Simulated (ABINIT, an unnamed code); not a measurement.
**YOF (P4/nmm): changed settings of a GW run in ABINIT**

What do changed inputs do to GW on YOF (P4/nmm)?

Program: ABINIT 10.8.3. Level of theory: LDA and many-body steps on it, plane waves. Results are calculated unless marked as measured.

## Step 1: The starting structure

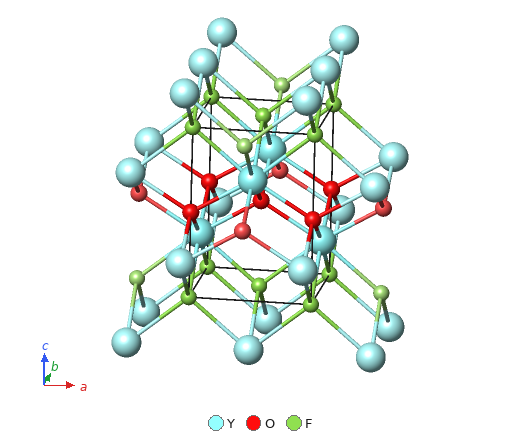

The cell as given, slightly off an axis (yttrium teal, oxygen red, fluorine green). Some periodic images of atoms are drawn too.

As a file:

```cif
data_structure
_symmetry_space_group_name_H-M 'P 1'
_symmetry_Int_Tables_number 1
_cell_length_a 3.8323
_cell_length_b 3.8323
_cell_length_c 5.4467
_cell_angle_alpha 90.000
_cell_angle_beta 90.000
_cell_angle_gamma 90.000
_cell_volume 79.99
loop_
_atom_site_label
_atom_site_type_symbol
_atom_site_fract_x
_atom_site_fract_y
_atom_site_fract_z
_atom_site_occupancy
Y1 Y 0.50000 0.00000 0.71148 1
Y2 Y 0.00000 0.50000 0.28852 1
O3 O 0.00000 0.00000 0.50000 1
O4 O 0.50000 0.50000 0.50000 1
F5 F 0.50000 0.50000 0.00000 1
F6 F 0.00000 0.00000 0.00000 1
```

The cell and positions are those that the Materials Project relaxed with its own functionals (PBE, PBE+U or r2SCAN), kept fixed.

## Step 2: Screening, 4×4×2 mesh, 121 bands, screening to 141.5 eV

This step: ABINIT 10.8.3; RPA screening on LDA, plane waves, norm-conserving pseudopotentials.

The RPA dielectric matrix is built and inverted for each q.

run.abi reads:

```
acell 3*1.0 Angstrom
rprim 
  3.832268950000 0.000000000000 0.000000000000
  0.000000000000 3.832268950000 0.000000000000
  0.000000000000 0.000000000000 5.446658780000
ntypat 3
znucl 39 8 9
natom 6
typat 1 1 2 2 3 3
xred 
  0.500000000000 0.000000000000 0.711475520000
  0.000000000000 0.500000000000 0.288524480000
  0.000000000000 0.000000000000 0.500000000000
  0.500000000000 0.500000000000 0.500000000000
  0.500000000000 0.500000000000 0.000000000000
  0.000000000000 0.000000000000 0.000000000000
pp_dirpath "pseudos"
pseudos "Y.upf, O.upf, F.upf"
ecut 36
ngkpt 4 4 2
nshiftk 1
shiftk 0 0 0
kptopt 1
chksymbreak 0
istwfk *1
occopt 1
irdwfk 1
optdriver 3
nband 121
ecuteps 5.2
inclvkb 2
awtr 1
symchi 1
indata_prefix "in"
outdata_prefix "out"
tmpdata_prefix "tmp"
```

Command:

```bash
$ OMP_NUM_THREADS=1 mpirun -n 4 abinit run.abi > log
```

The log of the run:

```text
.Version 10.8.3 of ABINIT. v10.8.2 released Aug 2026.

 Symmetries : space group P4/n m m (#129); Bravais tP (primitive tetrag.)
[... echo of the input left out ...]
== DATASET  1 ==================================================================
-   mpi_nproc: 4, omp_nthreads: 1 (-1 if OMP is not activated)

--- !DatasetInfo
iteration_state: {dtset: 1, }
dimensions: {natom: 6, nkpt: 12, mband: 121, nsppol: 1, nspinor: 1, nspden: 1, mpw: 5612, }
cutoff_energies: {ecut:  36.0, pawecutdg:  -1.0, }
electrons: {nelect:   4.80000000E+01, charge:   0.00000000E+00, occopt:   1.00000000E+00, tsmear:   1.00000000E-02, }

 SCREENING: Calculation of the susceptibility and dielectric matrices

 Based on a program developped by R.W. Godby, V. Olevano, G. Onida, and L. Reining.
 Incorporated in ABINIT by V. Olevano, G.-M. Rignanese, and M. Torrent.
.Using double precision arithmetic ; gwpc =  8

[... cell and pseudopotentials left out ...]
--------------------------------------------------------------------------------

 ==== K-mesh for the wavefunctions ====
 Number of points in the irreducible wedge :    12
[... list of points left out ...]
 Together with 16 symmetry operations and time-reversal symmetry
 yields    32 points in the full Brillouin Zone.

 ==== Q-mesh for the screening function ====
 Number of points in the irreducible wedge :    12
[... list of points left out ...]
 Together with 16 symmetry operations and time-reversal symmetry
 yields    32 points in the full Brillouin Zone.

 setmesh: FFT mesh size selected  =    30x   30x   40
          total number of points  =        36000

 vcoul_init : cutoff-mode = AUXILIARY_FUNCTION
 q-points for optical limit:   1
     1)      0.000010    0.000020    0.000030

- screening: taking advantage of time-reversal symmetry
- Maximum band index for partially occupied states nbvw = 24
- Remaining bands to be divided among processors   nbcw = 97
- Number of bands treated by each node ~24

 Number of electrons calculated from density =   48.0000; Expected =   48.0000
 average of density, n =  0.088921
 r_s =    1.3899
 omega_plasma =   28.7645 [eV]

 calculating chi0 at frequencies [eV] :
  1    0.000000E+00    0.000000E+00
  2    0.000000E+00    2.876450E+01

--------------------------------------------------------------------------------
  q-point number  1        q = ( 0.000000, 0.000000, 0.000000) [r.l.u.]
--------------------------------------------------------------------------------
[... chi0 elements left out ...]
 For q-point:  0.000010 0.000020 0.000030
  dielectric constant =   3.2766
  dielectric constant without local fields =   3.6263

  Average fulfillment of the sum rule on Im[epsilon] for q-point    1 :     58.90  [%]
[... wings left out ...]
  q-point number  2        q = ( 0.250000, 0.000000, 0.000000) [r.l.u.]
--------------------------------------------------------------------------------
[... chi0 elements left out ...]
  Average fulfillment of the sum rule on Im[epsilon] for q-point    2 :     69.34  [%]

 [... 10 further q-points ...]
```

It took 1.7 min on 4 MPI ranks of Intel Xeon Platinum 8559C (Emerald Rapids), shared host; peak memory 1.9 GiB; 6.9 min of CPU time.

This step gave:

| Item | Value |
| --- | --- |
| ε∞ with local fields, on this mesh, along the program's q direction | 3.277 |
| the same without local fields | 3.626 |
| plasma frequency | 28.76 eV |
| plane waves in the screening matrix | 319 |

Local fields lower ε∞ by 10 %. On a Γ-centred mesh this coarse the value itself is usually too large, while a short band sum pulls it down.

## Step 3: Base

The self-energy is evaluated for the states that the input lists, and the levels follow from it, in one-shot runs by the linearised quasiparticle equation.

This step: G0W0 on LDA, plane waves, norm-conserving pseudopotentials.

Edit run.abi of step 2 so:

```diff
@@ -27,8 +27,17 @@
 irdwfk 1
-optdriver 3
+optdriver 4
 nband 121
+gwcalctyp 0
+ecutsigx 36
+symsigma 1
+nkptgw 2
+kptgw 
+  0.2500000000 0.2500000000 0.5000000000
+  0.0000000000 0.0000000000 0.0000000000
+bdgw 
+  23 26
+  23 26
 ecuteps 5.2
-inclvkb 2
-awtr 1
-symchi 1
+irdscr 1
+ppmodel 1
 indata_prefix "in"
```

The log of the run:

```text
.Version 10.8.3 of ABINIT. v10.8.2 released Aug 2026.

 Symmetries : space group P4/n m m (#129); Bravais tP (primitive tetrag.)
[... echo of the input left out ...]
== DATASET  1 ==================================================================
-   mpi_nproc: 4, omp_nthreads: 1 (-1 if OMP is not activated)

--- !DatasetInfo
iteration_state: {dtset: 1, }
dimensions: {natom: 6, nkpt: 12, mband: 121, nsppol: 1, nspinor: 1, nspden: 1, mpw: 5612, }
cutoff_energies: {ecut:  36.0, pawecutdg:  -1.0, }
electrons: {nelect:   4.80000000E+01, charge:   0.00000000E+00, occopt:   1.00000000E+00, tsmear:   1.00000000E-02, }

 SIGMA: Calculation of the GW corrections

 Based on a program developped by R.W. Godby, V. Olevano, G. Onida, and L. Reining.
 Incorporated in ABINIT by V. Olevano, G.-M. Rignanese, and M. Torrent.
.Using double precision arithmetic ; gwpc =  8

[... cell and pseudopotentials left out ...]
--------------------------------------------------------------------------------

 ==== K-mesh for the wavefunctions ====
 Number of points in the irreducible wedge :    12
[... list of points left out ...]
 Together with 16 symmetry operations and time-reversal symmetry
 yields    32 points in the full Brillouin Zone.

 ==== Q-mesh for screening function ====
 Number of points in the irreducible wedge :    12
[... list of points left out ...]
 Together with 16 symmetry operations and time-reversal symmetry
 yields    32 points in the full Brillouin Zone.

 vcoul_init : cutoff-mode = AUXILIARY_FUNCTION
 q-points for optical limit:   1
     1)      0.000010    0.000020    0.000030
 setmesh: FFT mesh size selected  =    40x   40x   60
          total number of points  =        96000

 Number of electrons calculated from density =   48.0000; Expected =   48.0000
 average of density, n =  0.088921
 r_s =    1.3899
 omega_plasma =   28.7645 [eV]

 === KS Band Gaps ===
  >>>> For spin  1
   Minimum direct gap =   5.0731 [eV], located at k-point      :   0.0000  0.0000  0.0000
   Fundamental gap    =   4.8227 [eV], Top of valence bands at :   0.2500  0.2500  0.5000
                                       Bottom of conduction at :   0.0000  0.0000  0.0000
 SIGMA fundamental parameters:
 PLASMON POLE MODEL  1
 number of plane-waves for SigmaX                 5511
 number of plane-waves for SigmaC and W            319
 number of plane-waves for wavefunctions          5511
 number of bands                                   121
 number of independent spin polarizations            1
 number of spinorial components                      1
 number of k-points in IBZ                          12
 number of q-points in IBZ                          12
 number of symmetry operations                      16
 number of k-points in BZ                           32
 number of q-points in BZ                           32
 number of frequencies for dSigma/dE                 9
 frequency step for dSigma/dE [eV]                0.25
 number of omega for Sigma on real axis              0
 max omega for Sigma on real axis  [eV]           0.00
 zcut for avoiding poles [eV]                     0.10

 EPSILON^-1 parameters (SCR file):
 dimension of the eps^-1 matrix on file            319
 dimension of the eps^-1 matrix used               319
 number of plane-waves for wavefunctions          5511
 number of bands                                   121
 number of q-points in IBZ                          12
 number of frequencies                               2
 number of real frequencies                          1
 number of imag frequencies                          1

 matrix elements of self-energy operator (all in [eV])

 Perturbative Calculation

--- !SelfEnergy_ee
iteration_state: {dtset: 1, }
kpoint     : [   0.250,    0.250,    0.500, ]
spin       : 1
KS_gap     :    5.391
QP_gap     :    7.665
Delta_QP_KS:    2.274
data: !SigmaeeData |
     Band     E0 <VxcDFT>   SigX SigC(E0)      Z dSigC/dE  Sig(E)    E-E0       E
       23   3.641 -18.933 -24.535   4.655   0.797  -0.255 -19.687  -0.755   2.886
       24   5.082 -19.753 -24.953   4.517   0.798  -0.254 -20.298  -0.545   4.537
       25  10.473 -12.622  -6.982  -3.618   0.855  -0.169 -10.892   1.729  12.202
       26  11.124 -13.739  -7.725  -3.741   0.848  -0.179 -11.811   1.928  13.052

--- !SelfEnergy_ee
iteration_state: {dtset: 1, }
kpoint     : [   0.000,    0.000,    0.000, ]
spin       : 1
KS_gap     :    5.073
QP_gap     :    6.910
Delta_QP_KS:    1.837
data: !SigmaeeData |
     Band     E0 <VxcDFT>   SigX SigC(E0)      Z dSigC/dE  Sig(E)    E-E0       E
       23   4.831 -19.284 -24.430   4.439   0.799  -0.252 -19.849  -0.564   4.267
       24   4.831 -19.284 -24.430   4.439   0.799  -0.252 -19.849  -0.564   4.267
       25   9.904 -10.716  -5.706  -3.539   0.865  -0.156  -9.444   1.273  11.177
       26  10.613 -13.462  -7.976  -3.397   0.847  -0.181 -11.693   1.769  12.382

== END DATASET(S) ==============================================================
================================================================================

 -outvars: echo values of variables after computation  --------
           etotal      0.0000000000E+00
            nband         121
             nkpt          12
          spgroup         129
 [... the other variables as echoed above ...]

 Calculation completed.
```

Elapsed: 20 s, on 4 MPI ranks; peak memory 1.6 GiB.

This step gave:

```yaml
g0w0_gap_on_the_points_computed: 6.64 eV
starting_gap_on_the_mesh: 4.823 eV
k_of_the_valence_top: 0.25, 0.25, 0.5
k_of_the_conduction_bottom: 0, 0, 0
z_at_the_valence_top: 0.798
z_at_the_conduction_bottom: 0.865
least_direct_g0w0_gap_on_the_computed_points: 6.910 eV
```

The gap on the mesh goes from 4.82 eV to 6.64 eV, a correction of +1.82 eV.

## Step 4: No symmetry in the self-energy

Edit run.abi of step 3 so:

```diff
@@ -31,3 +31,3 @@
 ecutsigx 36
-symsigma 1
+symsigma 0
 nkptgw 2
```

The log of the run:

```text
.Version 10.8.3 of ABINIT. v10.8.2 released Aug 2026.

 Symmetries : space group P4/n m m (#129); Bravais tP (primitive tetrag.)
[... echo of the input left out ...]
== DATASET  1 ==================================================================
-   mpi_nproc: 4, omp_nthreads: 1 (-1 if OMP is not activated)

--- !DatasetInfo
iteration_state: {dtset: 1, }
dimensions: {natom: 6, nkpt: 12, mband: 121, nsppol: 1, nspinor: 1, nspden: 1, mpw: 5612, }
cutoff_energies: {ecut:  36.0, pawecutdg:  -1.0, }
electrons: {nelect:   4.80000000E+01, charge:   0.00000000E+00, occopt:   1.00000000E+00, tsmear:   1.00000000E-02, }

 SIGMA: Calculation of the GW corrections

 Based on a program developped by R.W. Godby, V. Olevano, G. Onida, and L. Reining.
 Incorporated in ABINIT by V. Olevano, G.-M. Rignanese, and M. Torrent.
.Using double precision arithmetic ; gwpc =  8

[... cell and pseudopotentials left out ...]
--------------------------------------------------------------------------------

 ==== K-mesh for the wavefunctions ====
 Number of points in the irreducible wedge :    12
[... list of points left out ...]
 Together with 16 symmetry operations and time-reversal symmetry
 yields    32 points in the full Brillouin Zone.

 ==== Q-mesh for screening function ====
 Number of points in the irreducible wedge :    12
[... list of points left out ...]
 Together with 16 symmetry operations and time-reversal symmetry
 yields    32 points in the full Brillouin Zone.

 vcoul_init : cutoff-mode = AUXILIARY_FUNCTION
 q-points for optical limit:   1
     1)      0.000010    0.000020    0.000030
 setmesh: FFT mesh size selected  =    40x   40x   60
          total number of points  =        96000

 Number of electrons calculated from density =   48.0000; Expected =   48.0000
[...]
number of omega for Sigma on real axis              0
 max omega for Sigma on real axis  [eV]           0.00
 zcut for avoiding poles [eV]                     0.10

 EPSILON^-1 parameters (SCR file):
 dimension of the eps^-1 matrix on file            319
 dimension of the eps^-1 matrix used               319
 number of plane-waves for wavefunctions          5511
 number of bands                                   121
 number of q-points in IBZ                          12
 number of frequencies                               2
 number of real frequencies                          1
 number of imag frequencies                          1

 matrix elements of self-energy operator (all in [eV])

 Perturbative Calculation

--- !SelfEnergy_ee
iteration_state: {dtset: 1, }
kpoint     : [   0.250,    0.250,    0.500, ]
spin       : 1
KS_gap     :    5.391
QP_gap     :    7.665
Delta_QP_KS:    2.274
data: !SigmaeeData |
     Band     E0 <VxcDFT>   SigX SigC(E0)      Z dSigC/dE  Sig(E)    E-E0       E
       23   3.641 -18.933 -24.535   4.655   0.797  -0.255 -19.687  -0.755   2.886
       24   5.082 -19.753 -24.953   4.517   0.798  -0.254 -20.298  -0.545   4.537
       25  10.473 -12.622  -6.982  -3.618   0.855  -0.169 -10.892   1.729  12.202
[...]
--- !SelfEnergy_ee
iteration_state: {dtset: 1, }
kpoint     : [   0.000,    0.000,    0.000, ]
spin       : 1
KS_gap     :    5.073
QP_gap     :    6.910
Delta_QP_KS:    1.837
data: !SigmaeeData |
     Band     E0 <VxcDFT>   SigX SigC(E0)      Z dSigC/dE  Sig(E)    E-E0       E
[...]
25   9.904 -10.716  -5.706  -3.539   0.865  -0.156  -9.444   1.273  11.177
       26  10.613 -13.462  -7.976  -3.397   0.847  -0.181 -11.693   1.769  12.382

== END DATASET(S) ==============================================================
================================================================================

 -outvars: echo values of variables after computation  --------
           etotal      0.0000000000E+00
            nband         121
             nkpt          12
          spgroup         129
 [... the other variables as echoed above ...]

 Calculation completed.
```

Elapsed: 37 s, on 4 MPI ranks; peak memory 1.6 GiB.

Numbers from this step:

* G0W0 gap on the points computed: 6.64 eV
* starting gap on the mesh: 4.823 eV
* k of the valence top: 0.25, 0.25, 0.5
* k of the conduction bottom: 0, 0, 0
* Z at the valence top: 0.798
* Z at the conduction bottom: 0.865
* least direct G0W0 gap on the computed points: 6.910 eV

Against G0W0 in ABINIT (4×4×2 mesh, 121 bands, screening to 141.5 eV, Godby-Needs plasmon pole), the gap moves by +0.000 eV.

## Step 5: The runs together

Times are wall times on 4 MPI ranks of Intel Xeon Platinum 8559C (Emerald Rapids), shared host, good to a factor of about two. A run's time includes the screening step that it read.

| run | mesh | bands | screening cutoff (eV) | DFT gap (eV) | gap on the mesh (eV) | direct (eV) | ε∞ used | time |
| --- | --- | --- | --- | --- | --- | --- | --- | --- |
| base | 4×4×2 | 121 | 141.5 | 4.823 | 6.640 | 6.910 | 3.28 | 2.1 min |
| no symmetry in the self-energy | 4×4×2 | 121 | 141.5 | 4.823 | 6.640 | 6.910 | 3.28 | 2.3 min |

## Step 6: Summary of results

```json
{
 "base": "6.640 eV",
 "no symmetry in the self-energy": "6.640 eV",
 "known limits": "not at the basis limit; no spin-orbit coupling; coarse k mesh"
}
```

No symmetry in the self-energy: no change against base (keys changed: symsigma). Bands and cutoff are finite, so the gap is not at the basis limit. The miss can reach some tenths of an eV and take either sign; the mesh is an error of its own. In the G0W0 runs levels were corrected at 2 k points alone, so a gap called «on the mesh» is the least over those, and an edge elsewhere would be missed. The 4×4×2 mesh is coarse for this cell, which bears on the long-range parts of exchange and screening. The many-body steps are scalar-relativistic: spin-orbit coupling is not in them.

[Paths, hosts, dates, memory and timing lines, banners, echoed tables and standing remarks are left out of the program output.]

[Logs are printed without paths, hosts, clocks, repeated set-up lines and the standing remarks that a program may print on its own settings, such as how far it seeks lower states.]

[Runs of the session that timed out or met a known fault of the program may be left out.]

[Hosts, paths, dates, database ids (printed as entryN), source tags and the programs' standing remarks are cut or masked in the printed files.]

[G0W0 gaps are taken among the corrected bands and points alone; a level outside them can change the order at an edge.]

[Where the unnamed code stands beside ABINIT at settings called matched, ABINIT's density can come from a denser mesh and the files from another edition; pairs whose starting gaps differed by over 0.03 eV were left out, so agreement reads better than it is.]
